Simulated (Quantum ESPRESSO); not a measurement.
# How the atoms of MgI₂ vibrate

MgI₂, trigonal, space group P3̄m1 (No. 164). The arrows show how the atoms move in three of the vibrations at the zone centre; half a period later all arrows turn round. Modes computed with LDA in Quantum ESPRESSO (a plane-wave cutoff of 1034 eV and 6 × 6 × 4 k-points), at the computed lattice constants.

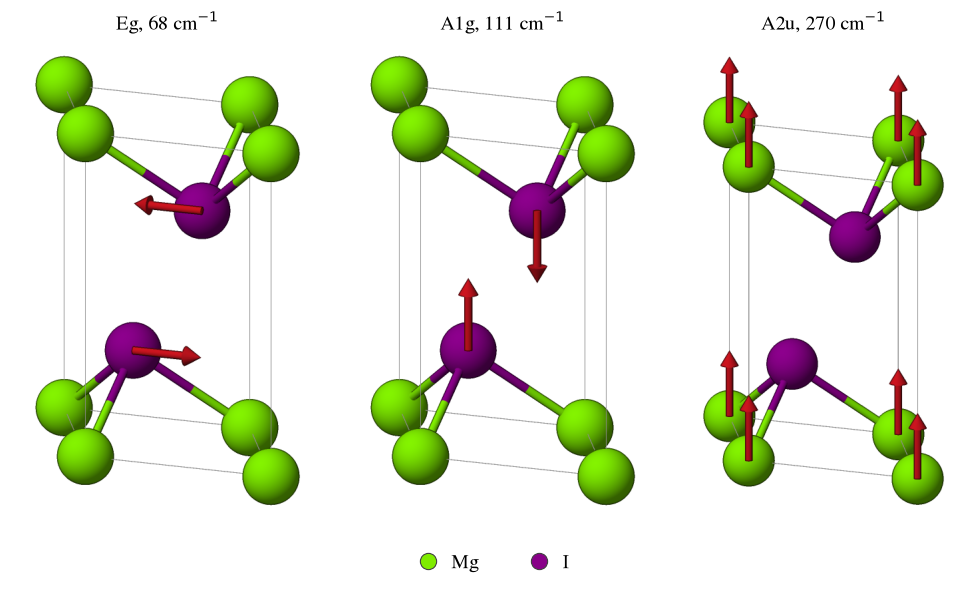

The Eg mode at 68 cm⁻¹ is twofold, so the motion can also point elsewhere; in it only I atoms move. It is seen in Raman scattering. The A1g mode at 111 cm⁻¹: only I atoms move. It is seen in Raman scattering. The A2u mode at 270 cm⁻¹: Mg has 91 % of the kinetic energy. It absorbs infrared light. The electric field that a polar vibration sets up near the zone centre splits off a longitudinal mode at a higher frequency, which isn't drawn here.

Measured cost of this study's runs, whether or not they are used above (LDA, MgI2, 3 atoms, k-mesh 6×6×4, cutoff 76 Ry), on shared hosts:

| program | run | hardware | wall time |
| --- | --- | --- | --- |
| Quantum ESPRESSO's pw.x | SCF | 8 MPI ranks of Arm Neoverse V2 | 7.2 s |
| Quantum ESPRESSO's ph.x | phonons by linear response | 8 MPI ranks of Arm Neoverse V2 | 8.4 min |
| Quantum ESPRESSO's dynmat.x | zone-centre modes, IR and Raman | 1 thread of Arm Neoverse V2 | 0.47 s |

Each time is that of one step. Some steps read the files of earlier runs, which need not all be listed here.

[This study's Quantum ESPRESSO runs used a patched development version (8.0dev).]
